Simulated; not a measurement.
# Nb4C3: relaxation and properties, part 2 of 3

This session takes Nb4C3 and sets out to find the equilibrium cell and compute bands, density of states and charges.

DFT r2SCAN, scalar-relativistic, plane waves, PAW. The steps go on from the part before.

### Step 3. The relaxation

The input, input.yaml:

```yaml
crystal:
  lattice:
    - [1.5809190559, 0.9127440425, 10.271038855]
    - [-1.5809190559, 0.9127440425, 10.271038855]
    - [0.0, -1.8254880849, 10.271038855]
  atoms:
    - { symbol: Nb, position: [0.37717955, 0.37717955, 0.37717955] }
    - { symbol: Nb, position: [0.62282045, 0.62282045, 0.62282045] }
    - { symbol: Nb, position: [0.12457657, 0.12457657, 0.12457657] }
    - { symbol: Nb, position: [0.87542343, 0.87542343, 0.87542343] }
    - { symbol: C, position: [0.24729839, 0.24729839, 0.24729839] }
    - { symbol: C, position: [0.0, 0.0, 0.0] }
    - { symbol: C, position: [0.75270161, 0.75270161, 0.75270161] }
basis:
  ecutwfc: 500
kpoints:
  mp_grid: { grid: [15, 15, 15] }
hamiltonian:
  xc: r2scan
scf:
  occupations: { method: gaussian, width: 0.1 }
output:
  forces: true
  stress: true
  eigenvalues: true
  write_density: true
  write_potential: true
  elf: true
  volumetric_format: npy
relax:
  adjacent_minimum: "off"
  f_tol: 0.005
  max_steps: 80
  cell: { stress_tol: 0.05 }
```

The run is started by

```bash
$ dft run input.yaml --threads 2 --pin off --max-ram 5120MiB --backend cpu --events-out ev --progress --plain --runs-dir out
```

What it wrote:

```text
Warning: RAYON_NUM_THREADS=2 ignored (pool sized by the plan → 2); use --threads N
basis.fft_grid_basis auto: the FFT boxes are laid along the combinations [[1, -1, 0], [0, 1, 0], [0, -1, 1]] of the cell's own vectors, 3.162, 10.432 and 3.162 Å long. The dense box has 24×80×24 points. Along the cell's own vectors, as sized, it would have 80×80×80, 11.11 times as many. Of the 12 symmetry operations that the crystal satisfies within crystal.symmetry.tolerance (time reversal apart; of a slab, those that keep its plane) the dense box along the cell's own vectors carries 12, and the one as laid loses 8 of those. basis.fft_grid_basis: typed keeps the cell's own vectors: state it where this run's energies or levels are differenced outside the engine with another run's, or held beside a run that keeps those vectors. Those combinations have planes normal to reciprocal vector 3, as the cell's own vectors have. Each planar average written beside output.write_density, output.write_potential has a row for each plane of the box: 24. The volumetric files lie along those combinations, not along the cell's own vectors: a cube or XSF file states them, and fields.json those of NumPy files.
Engine: dft, x86_64-unknown-linux-gnu
Pseudopotentials: kind: paw
Pseudopotential: Nb, paw, valence charge 13, recommended cutoff 500 eV (meta_gga), Nb.paw
Pseudopotential: C, paw, valence charge 4, recommended cutoff 500 eV (meta_gga), C.paw
Functional definition: r2SCAN
  parameter k0 = 0.174
  parameter k1 = 0.065
  parameter a1 = 4.9479
  exchange = r2scan_x(k0 = k0, k1 = k1, a1 = a1)
  correlation = r2scan_c
Crystal: 7 atoms, lattice volume = 88.925 Å³
Basis set: ecut = 500 eV, 2233 PW (Γ), FFT grids on a1−a2, a2, −a2+a3, exchange–correlation on 96×320×96 points (64 copies of the dense FFT grid, shifted against one another)
Bands: 39, of which v1, the nominal top of the filled ones, is band 32 counted from 1 (31 counted from 0)
Symmetry: 12 space group operations
Space group: R-3m (ITA 166), of the structure as read, at distance tolerance 4.5e-5 Å
k-points: 344 of 3375
Non-local potential: Nb, projectors of the file, l = 0: 3, l = 1: 2, l = 2: 2, l = 3: 1
Non-local potential: C, projectors of the file, l = 0: 2, l = 1: 2, l = 2: 1
PAW form: soft (Blöchl's): semilocal exchange-correlation on the pseudo side does not see the compensation charge
PAW frozen core: Nb, regenerated for the run's functional (the file was generated under x = pbe(κ = 0.804, μ = 0.2195149727645171), c = pbe(β = 0.06672455060314922))
PAW frozen core: C, regenerated for the run's functional (the file was generated under x = pbe(κ = 0.804, μ = 0.2195149727645171), c = pbe(β = 0.06672455060314922))
PAW one-centre angular grid: Nb, 590 points (default); XC on 160 Gauss nodes
PAW one-centre angular grid: C, 302 points (default); XC on 239 of its mesh's 2573 points in the sphere
Initial density: superposition of atomic densities (neutral atoms: chi_scale 0, normalization atom), corrected by the library's trained network
Initial wavefunctions: pseudopotential atomic-orbital guess
Functional: x = r2scan, c = r2scan; τ floored in thin density (d = 2e-4 eV/Å³)
SCF iter   1: F=—  HF=-19013.861615 eV  |F-HF|=—  |Δ(HF+E_count)|=         —  Δρ=1.35e-2  dr2=4.26e-1  dr2_τ=4.52e-1  ethr=1.77e-3  ⟨swp⟩=5.1  Hψ=48226  notcnv=0
preconditioner: auto → Kerker (q_TF=auto, 2.583 Å⁻¹)  [metal: Δε(μ)=0.003 eV  Ē_g=7.174 eV  σ=0.100 eV  W_gap=0.02  n_scr=32 (ndim 8)  ℏωp=22.3 eV  f_vac=0.000  D(μ)=2.77/eV (n_scr^D=18)]
SCF iter   2: F=—  HF=-19013.883243 eV  |F-HF|=—  |Δ(HF+E_count)|=   2.16e-2  Δρ=6.23e-3  dr2=5.98e-2  dr2_τ=6.10e-3  ethr=6.66e-4  ⟨swp⟩=2.0  Hψ=20387  notcnv=0  defer=635
SCF iter   3: F=—  HF=-19013.884456 eV  |F-HF|=—  |Δ(HF+E_count)|=   1.21e-3  Δρ=2.32e-3  dr2=1.10e-2  dr2_τ=4.18e-4  ethr=9.34e-5  ⟨swp⟩=1.8  Hψ=14809  notcnv=0  defer=635
SCF iter   4: F=—  HF=-19013.884903 eV  |F-HF|=—  |Δ(HF+E_count)|=   4.47e-4  Δρ=5.22e-4  dr2=8.87e-4  dr2_τ=2.51e-5  ethr=1.71e-5  ⟨swp⟩=2.4  Hψ=16876  notcnv=0  defer=635
SCF iter   5: F=—  HF=-19013.884975 eV  |F-HF|=—  |Δ(HF+E_count)|=   7.19e-5  Δρ=2.65e-4  dr2=1.60e-4  dr2_τ=1.24e-5  ethr=1.39e-6  ⟨swp⟩=2.0  Hψ=17571  notcnv=0  defer=635
SCF iter   6: F=—  HF=-19013.884980 eV  |F-HF|=—  |Δ(HF+E_count)|=   5.30e-6  Δρ=6.98e-5  dr2=4.34e-6  dr2_τ=2.64e-7  ethr=2.50e-7  ⟨swp⟩=2.0  Hψ=17845  notcnv=0  defer=635
SCF iter   7: F=—  HF=-19013.884983 eV  |F-HF|=—  |Δ(HF+E_count)|=   2.57e-6  Δρ=1.87e-5  dr2=5.11e-7  dr2_τ=2.29e-8  ethr=6.78e-9  ⟨swp⟩=2.0  Hψ=20068  notcnv=0  defer=637
SCF iter   8: F=-19013.884983 eV  HF=-19013.884983 eV  |F-HF|=1.55e-8  |Δ(HF+E_count)|=   1.24e-7  Δρ=3.68e-6  dr2=3.53e-8  dr2_τ=2.03e-9  ethr=1.56e-10  ⟨swp⟩=14.5  Hψ=96251  notcnv=0
SCF 1 converged in 8 iterations: F = -19013.884983 eV  dr2 = 3.53e-8
relax step   1: F+E_penalty+E_count = -19013.88498291 eV  Δ(F+E_penalty+E_count) = +0.000e0 eV  max|allowed force component| = 2.821e-1 eV/Å  Δτ_max = 0.0000 Å  P = -4.383 GPa  Ω = 88.925 Å³  (8 SCF iters, dr2 threshold 1.00e-7 eV, accepted)
Crystal: 7 atoms, lattice volume = 86.750 Å³
Basis set: ecut = 500 eV, 2227 PW (Γ), FFT grids on a1−a2, a2, −a2+a3, exchange–correlation on 96×320×96 points (64 copies of the dense FFT grid, shifted against one another)
Initial density: handed on by an earlier stage of this run
Initial wavefunctions: those handed on with the density
iter 1 solved again at ethr=3.68e-5 eV; its pass at ethr=3.10e-3 eV (dr2=2.36e-2 eV) is discarded
SCF iter   1: F=—  HF=-19013.813148 eV  |F-HF|=—  |Δ(HF+E_count)|=         —  Δρ=4.63e-3  dr2=2.65e-2  dr2_τ=9.56e-2  ethr=3.68e-5  ⟨swp⟩=1.2  Hψ=67824  notcnv=0
preconditioner: auto → Kerker (q_TF=auto, 2.593 Å⁻¹)  [metal: Δε(μ)=0.002 eV  Ē_g=7.272 eV  σ=0.100 eV  W_gap=0.01  n_scr=32 (ndim 8)  ℏωp=22.6 eV  f_vac=0.000  D(μ)=2.76/eV (n_scr^D=18)]
SCF iter   2: F=—  HF=-19013.897642 eV  |F-HF|=—  |Δ(HF+E_count)|=   8.45e-2  Δρ=2.61e-3  dr2=7.11e-3  dr2_τ=3.13e-4  ethr=3.68e-5  ⟨swp⟩=2.0  Hψ=23517  notcnv=0
SCF iter   3: F=—  HF=-19013.897346 eV  |F-HF|=—  |Δ(HF+E_count)|=   2.96e-4  Δρ=9.10e-4  dr2=1.05e-3  dr2_τ=1.25e-4  ethr=1.11e-5  ⟨swp⟩=2.0  Hψ=18917  notcnv=0
SCF iter   4: F=—  HF=-19013.897196 eV  |F-HF|=—  |Δ(HF+E_count)|=   1.50e-4  Δρ=3.11e-4  dr2=1.68e-4  dr2_τ=1.64e-5  ethr=1.65e-6  ⟨swp⟩=2.0  Hψ=18725  notcnv=0
SCF iter   5: F=—  HF=-19013.897211 eV  |F-HF|=—  |Δ(HF+E_count)|=   1.46e-5  Δρ=1.42e-4  dr2=2.69e-5  dr2_τ=1.52e-6  ethr=2.62e-7  ⟨swp⟩=2.2  Hψ=18785  notcnv=0
SCF iter   6: F=—  HF=-19013.897213 eV  |F-HF|=—  |Δ(HF+E_count)|=   2.53e-6  Δρ=3.74e-5  dr2=8.34e-6  dr2_τ=3.33e-7  ethr=4.21e-8  ⟨swp⟩=2.0  Hψ=18830  notcnv=0
SCF iter   7: F=-19013.897213 eV  HF=-19013.897213 eV  |F-HF|=2.40e-7  |Δ(HF+E_count)|=   8.38e-8  Δρ=1.20e-5  dr2=4.15e-7  dr2_τ=1.50e-8  ethr=1.09e-9  ⟨swp⟩=9.2  Hψ=96608  notcnv=0
SCF 2 converged in 7 iterations: F = -19013.897213 eV  dr2 = 4.15e-7
relax step   2: F+E_penalty+E_count = -19013.89721322 eV  Δ(F+E_penalty+E_count) = -1.223e-2 eV  max|allowed force component| = 1.642e-1 eV/Å  Δτ_max = 0.0165 Å  P = +3.006 GPa  Ω = 86.750 Å³  energy of the carried Pulay correction = +1.170e-3 eV  (7 SCF iters, dr2 threshold 7.00e-7 eV, accepted)
Crystal: 7 atoms, lattice volume = 87.330 Å³
iter 1 solved again at ethr=3.52e-5 eV; its pass at ethr=3.10e-3 eV (dr2=2.25e-2 eV) is discarded
SCF iter   1: F=—  HF=-19013.859416 eV  |F-HF|=—  |Δ(HF+E_count)|=         —  Δρ=2.70e-3  dr2=2.35e-2  dr2_τ=8.23e-2  ethr=3.52e-5  ⟨swp⟩=1.0  Hψ=65759  notcnv=0
preconditioner: auto → Kerker (q_TF=auto, 2.591 Å⁻¹)  [metal: Δε(μ)=0.002 eV  Ē_g=7.161 eV  σ=0.100 eV  W_gap=0.01  n_scr=32 (ndim 8)  ℏωp=22.5 eV  f_vac=0.000  D(μ)=2.80/eV (n_scr^D=18)]
SCF iter   2: F=—  HF=-19013.903727 eV  |F-HF|=—  |Δ(HF+E_count)|=   4.43e-2  Δρ=1.66e-3  dr2=3.86e-3  dr2_τ=1.94e-4  ethr=3.52e-5  ⟨swp⟩=2.0  Hψ=20458  notcnv=0
SCF iter   3: F=—  HF=-19013.903882 eV  |F-HF|=—  |Δ(HF+E_count)|=   1.55e-4  Δρ=5.44e-4  dr2=2.87e-4  dr2_τ=6.96e-5  ethr=6.03e-6  ⟨swp⟩=2.0  Hψ=18656  notcnv=0
SCF iter   4: F=—  HF=-19013.903889 eV  |F-HF|=—  |Δ(HF+E_count)|=   6.56e-6  Δρ=2.26e-4  dr2=3.92e-5  dr2_τ=1.02e-5  ethr=4.48e-7  ⟨swp⟩=2.0  Hψ=19148  notcnv=0
SCF iter   5: F=—  HF=-19013.903905 eV  |F-HF|=—  |Δ(HF+E_count)|=   1.65e-5  Δρ=6.12e-5  dr2=4.62e-6  dr2_τ=4.06e-7  ethr=6.12e-8  ⟨swp⟩=2.1  Hψ=21166  notcnv=0
SCF iter   6: F=—  HF=-19013.903906 eV  |F-HF|=—  |Δ(HF+E_count)|=   1.28e-6  Δρ=2.20e-5  dr2=1.04e-6  dr2_τ=6.71e-8  ethr=1.09e-9  ⟨swp⟩=12.3  Hψ=105186  notcnv=0
SCF iter   7: F=-19013.903906 eV  HF=-19013.903906 eV  |F-HF|=9.86e-8  |Δ(HF+E_count)|=   1.55e-8  Δρ=7.88e-6  dr2=1.47e-7  dr2_τ=2.92e-9  ethr=1.09e-9  ⟨swp⟩=9.0  Hψ=81104  notcnv=0
SCF 3 converged in 7 iterations: F = -19013.903906 eV  dr2 = 1.47e-7
relax step   3: F+E_penalty+E_count = -19013.90390623 eV  Δ(F+E_penalty+E_count) = -6.693e-3 eV  max|allowed force component| = 1.574e-1 eV/Å  Δτ_max = 0.0188 Å  P = +0.400 GPa  Ω = 87.330 Å³  energy of the carried Pulay correction = +8.552e-4 eV  (7 SCF iters, dr2 threshold 7.00e-7 eV, accepted)
[... 10 lines left out ...]
relax step   4: F+E_penalty+E_count = -19013.90410876 eV  Δ(F+E_penalty+E_count) = -2.025e-4 eV  max|allowed force component| = 7.992e-2 eV/Å  Δτ_max = 0.0203 Å  P = -1.097 GPa  Ω = 88.042 Å³  energy of the carried Pulay correction = +4.717e-4 eV  (6 SCF iters, dr2 threshold 7.00e-7 eV, accepted)
[... 10 lines left out ...]
relax step   5: F+E_penalty+E_count = -19013.90668626 eV  Δ(F+E_penalty+E_count) = -2.578e-3 eV  max|allowed force component| = 2.494e-2 eV/Å  Δτ_max = 0.0080 Å  P = -0.005 GPa  Ω = 87.597 Å³  energy of the carried Pulay correction = +7.111e-4 eV  (6 SCF iters, dr2 threshold 7.00e-7 eV, accepted)
[... 10 lines left out ...]
relax step   6: F+E_penalty+E_count = -19013.90672114 eV  Δ(F+E_penalty+E_count) = -3.488e-5 eV  max|allowed force component| = 2.802e-3 eV/Å  Δτ_max = 0.0011 Å  P = +0.003 GPa  Ω = 87.592 Å³  energy of the carried Pulay correction = +7.136e-4 eV  (6 SCF iters, dr2 threshold 3.89e-8 eV, accepted)
Initial wavefunctions: pseudopotential atomic-orbital guess (no wavefunctions were taken with the density)
iter 1 solved again at ethr=1.41e-7 eV; its pass at ethr=3.10e-3 eV (dr2=9.05e-5 eV) is discarded
SCF iter   1: F=—  HF=-19013.905998 eV  |F-HF|=—  |Δ(HF+E_count)|=         —  Δρ=4.64e-5  dr2=2.13e-7  dr2_τ=2.25e-6  ethr=1.41e-7  ⟨swp⟩=3.4  Hψ=86555  notcnv=0
preconditioner: auto → Kerker (q_TF=auto, 2.589 Å⁻¹)  [metal: Δε(μ)=0.001 eV  Ē_g=7.174 eV  σ=0.100 eV  W_gap=0.00  n_scr=32 (ndim 8)  ℏωp=22.4 eV  f_vac=0.000  D(μ)=2.81/eV (n_scr^D=18)]
SCF iter   2: F=—  HF=-19013.905999 eV  |F-HF|=—  |Δ(HF+E_count)|=   2.65e-7  Δρ=2.50e-5  dr2=6.41e-8  dr2_τ=7.16e-8  ethr=3.33e-10  ⟨swp⟩=2.7  Hψ=26608  notcnv=0
SCF iter   3: F=—  HF=-19013.905999 eV  |F-HF|=—  |Δ(HF+E_count)|=   1.08e-7  Δρ=2.19e-6  dr2=4.33e-9  dr2_τ=2.02e-9  ethr=1.00e-10  ⟨swp⟩=3.0  Hψ=26277  notcnv=0
SCF iter   4: F=—  HF=-19013.905999 eV  |F-HF|=—  |Δ(HF+E_count)|=  1.75e-10  Δρ=7.08e-7  dr2=5.84e-10  dr2_τ=5.33e-11  ethr=6.76e-12  ⟨swp⟩=2.0  Hψ=18484  notcnv=0
SCF iter   5: F=—  HF=-19013.905999 eV  |F-HF|=—  |Δ(HF+E_count)|=  2.18e-10  Δρ=2.32e-7  dr2=9.49e-11  dr2_τ=5.15e-12  ethr=1.00e-12  ⟨swp⟩=2.0  Hψ=18946  notcnv=0
SCF iter   6: F=-19013.905999 eV  HF=-19013.905999 eV  |F-HF|=3.64e-12  |Δ(HF+E_count)|=  1.82e-11  Δρ=1.36e-7  dr2=1.97e-11  dr2_τ=3.38e-12  ethr=1.00e-12  ⟨swp⟩=6.2  Hψ=58004  notcnv=0
SCF 7 converged in 6 iterations: F = -19013.905999 eV  dr2 = 1.97e-11
relax step   7: F+E_penalty+E_count = -19013.90599875 eV  Δ(F+E_penalty+E_count) = +7.224e-4 eV  max|allowed force component| = 2.711e-3 eV/Å  Δτ_max = 0.0000 Å  P = +0.003 GPa  Ω = 87.592 Å³  stress off target by 2.42e-2 GPa  SCF on the basis re-selected at this cell (its energy is not comparable with the rows above)  (6 SCF iters)
basis re-selected at this cell: Δ(F+E_penalty+E_count) = +7.224e-4 eV, ΔP = -0.000 GPa vs the last step (what re-selecting the basis moved, of the pressure what is left beyond the Pulay correction that the steps carried, after the strain that the cell walked since its last selection, with what the two solves' SCF thresholds leave and, on support functions, any second-order correction that the steps lacked; it is no measure of the basis error at this ecutwfc). This SCF's stress stands 2.42e-2 GPa from its target on what of the cell is left free (relax.cell.stress_tol is 5.00e-2 GPa) and its largest allowed force component is 2.71e-3 eV/Å (relax.f_tol is 5.00e-3 eV/Å): within both
SCF converged after 6 iterations
Free energy (F): -19013.905999 eV
Harris-Foulkes:  -19013.905999 eV  (|F-HF|=3.64e-12)
Internal energy: -19013.891925 eV  (E = F + TS)
E sigma→0 (E₀):  -19013.898962 eV
Entropy (-TS):   -0.014074 eV (-2.011 meV/atom)
Fermi energy:    17.806668 eV
--- Per-component energies (eV) ---
  E_band       = -260.586646
  E_kinetic    = 1843.284750
  E_local      = -3050.784497  (includes V_loc(G=0)·N_el)
  E_nonlocal   = 548.108496
  E_hartree    = 961.801634
  E_xc         = -824.967807
  E_vxc        = -1147.176170  (∫ρ·V_xc dr)
  E_paw        = -12659.120795  (= ΣΔE_a)
  E_vpaw       = -446.583133  (= ΣTr[D̂ρ^β])
  E_aug_tail   = 0.000027  (compensation charges beyond the density's cutoff)
  E_vtau       = 68.960675  (kinetic-family band-sum trace: ∫τ·v_τ [+ j·A + Jᵃ·Aᵃ] dr)
  E_ewald      = -5831.369688
  E_core_change = -0.844044  (= ΣΔE_core)
  E_smearing   = -0.014074  (= −TS)
  E_closure    = 0.000000  (closes the sum)
  Σ components = -19013.905999   (vs F -19013.905999, Δ=0.00e0)
--- Forces (eV/Å), atoms counted from 1 ---
  atom   1  Nb     0.00000000    -0.00000000    -0.00271147
  atom   2  Nb     0.00000000     0.00000000     0.00271147
  atom   3  Nb     0.00000000     0.00000000     0.00051737
  atom   4  Nb     0.00000000    -0.00000000    -0.00051737
  atom   5  C      0.00000000     0.00000000     0.00140842
  atom   6  C      0.00000000     0.00000000    -0.00000000
  atom   7  C      0.00000000    -0.00000000    -0.00140842
  max |Σ_I F_I| component: 9.25e-18 eV/Å
--- Stress (GPa, compression-positive) ---
        0.015951       0.000000       0.000000
        0.000000       0.015951      -0.000000
        0.000000      -0.000000      -0.024197
  P = ⅓ Tr σ = 0.0026 GPa (0.026 kbar)
--- Band table (eV; the first three rows and the last of 344) ---
  k-point 0: bands = ["-39.6967", "-39.6544", "-38.9120", "-38.8624", "-15.4081", "-15.0526", "-14.7464", "-14.7464", "-14.7177", "-14.7177", "-14.4012", "-14.0433", "-13.9770", "-13.9770", "-13.9326", "-13.9326", "4.1385", "5.2902", "6.5225", "10.6441", "11.9879", "12.9629", "12.9629", "13.7828", "13.7828", "14.6984", "15.6281", "15.6281", "15.7909", "16.9978", "16.9978", "17.1516", "18.2783", "18.2783", "18.8270", "18.8270", "18.8425", "19.2283", "19.2283"]
  k-point 1: bands = ["-39.6928", "-39.6512", "-38.9081", "-38.8595", "-15.3965", "-15.0525", "-14.7763", "-14.7554", "-14.7525", "-14.7228", "-14.3911", "-14.0545", "-13.9945", "-13.9844", "-13.9619", "-13.9381", "4.2314", "5.3358", "6.5017", "10.7538", "11.9422", "13.0184", "13.0659", "13.5740", "13.7964", "14.7402", "15.1980", "15.5522", "15.8212", "16.8665", "17.1204", "17.2805", "18.1461", "18.1931", "18.2570", "18.8000", "19.2717", "19.3392", "19.6819"]
  k-point 2: bands = ["-39.6815", "-39.6423", "-38.8971", "-38.8513", "-15.3640", "-15.0581", "-14.8621", "-14.8370", "-14.7800", "-14.7382", "-14.3689", "-14.1139", "-14.0427", "-14.0161", "-14.0049", "-13.9540", "4.4964", "5.4558", "6.4330", "11.0516", "11.9286", "13.1243", "13.1608", "13.2770", "13.8225", "14.4443", "14.6960", "15.3693", "15.7530", "16.4599", "17.4095", "17.4708", "17.6879", "17.9828", "18.3479", "18.7061", "19.6857", "19.8430", "20.0196"]
  k-point 343: bands = ["-39.6927", "-39.6513", "-38.9080", "-38.8596", "-15.3782", "-15.0914", "-14.7760", "-14.7554", "-14.7503", "-14.7228", "-14.3461", "-14.0808", "-13.9960", "-13.9844", "-13.9611", "-13.9381", "4.2882", "5.1932", "6.6128", "10.6475", "12.1097", "13.0459", "13.0602", "13.3793", "13.7272", "14.6961", "15.3850", "15.6669", "16.3132", "16.6200", "16.9402", "17.2033", "17.7182", "17.8465", "18.5342", "18.7403", "19.4126", "19.7183", "19.8181"]
--- Relaxed structure (6 steps of the walk, 6 accepted, 1 SCFs on fresh bases) ---
  F+E_penalty+E_count = -19013.90599875 eV   max|allowed force component| = 2.711e-3 eV/Å   (the final SCF, on the basis selected at the relaxed cell)
  cell:  # Å, volume = 87.5923 Å³
    - [1.5722696547686787, 0.907750308435972, 10.228714447877362]
    - [-1.5722696547686787, 0.907750308435972, 10.228714447877362]
    - [-2.030976651619569e-34, -1.815500616822154, 10.228714447881783]
  atoms:
    - { symbol: Nb, position: [0.3770555526745749, 0.3770555526745749, 0.3770555526745749] }
    - { symbol: Nb, position: [0.6229444473254251, 0.6229444473254251, 0.622944447325425] }
    - { symbol: Nb, position: [0.12430729286574282, 0.12430729286574282, 0.1243072928657428] }
    - { symbol: Nb, position: [0.8756927071342573, 0.8756927071342573, 0.8756927071342572] }
    - { symbol: C, position: [0.24752991949092618, 0.24752991949092618, 0.24752991949092612] }
    - { symbol: C, position: [-1.6085204422865382e-20, -1.6085204422865e-20, -1.608520442256507e-20] }
    - { symbol: C, position: [0.7524700805090739, 0.7524700805090739, 0.7524700805090739] }
```

Run time: 11 min. Hardware: 2 threads of Intel Xeon Platinum 8259CL at 2.50GHz (Skylake/Cascade Lake), shared host; peak memory 1.5 GiB.

The steps of the relaxation:

| step | E - E(step 1) (eV/cell) | largest force component (eV/Å) | pressure (GPa) | volume (Å³) |
| --- | --- | --- | --- | --- |
| 1 | 0.0000 | 0.2821 | -4.38 | 88.93 |
| 2 | -0.0122 | 0.1642 | 3.01 | 86.75 |
| 3 | -0.0189 | 0.1574 | 0.40 | 87.33 |
| 4 | -0.0191 | 0.0799 | -1.10 | 88.04 |
| 5 | -0.0217 | 0.0249 | 0.00 | 87.60 |
| 6 | -0.0217 | 0.0028 | 0.00 | 87.59 |
| 7 | -0.0210 | 0.0027 | 0.00 | 87.59 |

Step 1 is the start. Step 7 repeats the geometry before it on a plane-wave basis chosen anew for that cell, so its energy need not be comparable with the rows above.

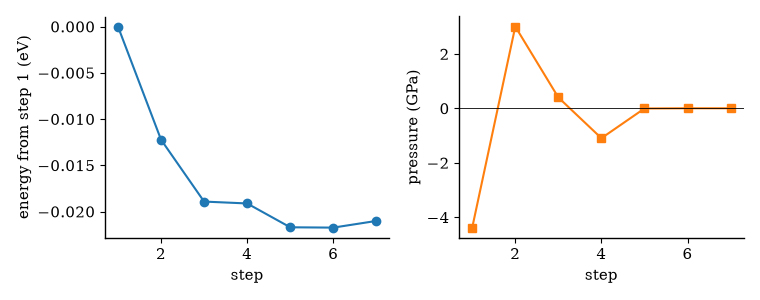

Energy and pressure along the relaxation.

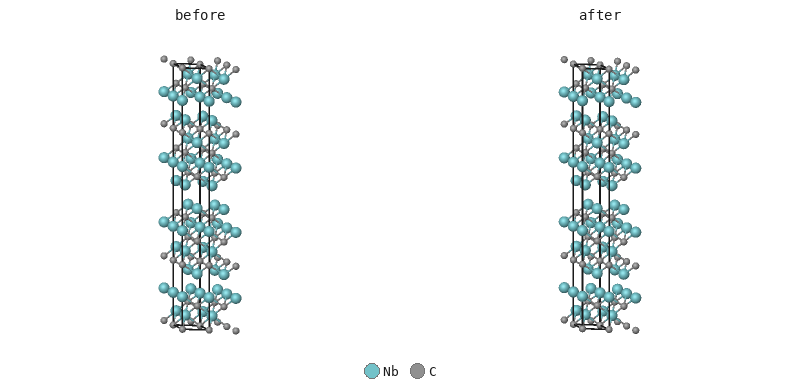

The structure before (left) and after (right) the relaxation, drawn at the same scale.

Lengths and angles in the start's conventional setting:

|  | before | after | change |
| --- | --- | --- | --- |
| a (Å) | 3.162 | 3.145 | -0.5 % |
| b (Å) | 3.162 | 3.145 | -0.5 % |
| c (Å) | 30.813 | 30.686 | -0.4 % |
| volume (Å³/atom) | 12.70 | 12.51 | -1.5 % |
| shortest distance (Å) | 2.178 | 2.166 | -0.5 % |
| space group (0.01 Å) | R-3m | R-3m | same |

Forces and stress were held to the start's 12 operations: a distortion of lower symmetry was not tested.

The maps below are laid out on this run's own conventional cell (a, b, c = 3.145, 3.145, 30.686 Å).

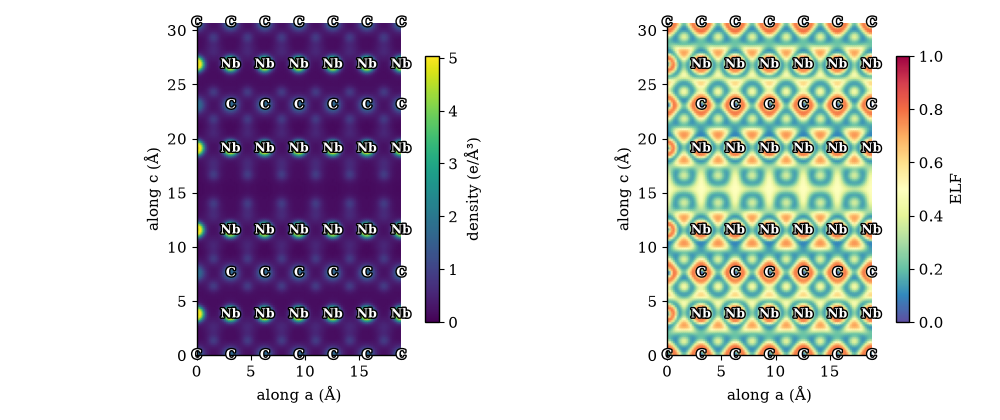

Density (left) and ELF (right) in a lattice plane of the grid's cell (edges 3.14 and 30.69 Å, at 0.000 of the third edge), which holds Nb and C. Only atoms in the plane are labelled. Both are smooth fields of the valence electrons: close to the nuclei they are not physical.

Outside the cores ELF peaks at 0.80 in the shell around C, 0.7 Å from C; 0.79 beside C, off the lines to its neighbours, 0.8 Å from C; 0.61 beside Nb, off the lines to its neighbours, 1.7 Å from Nb.

(Continued in part 3 of 3.)
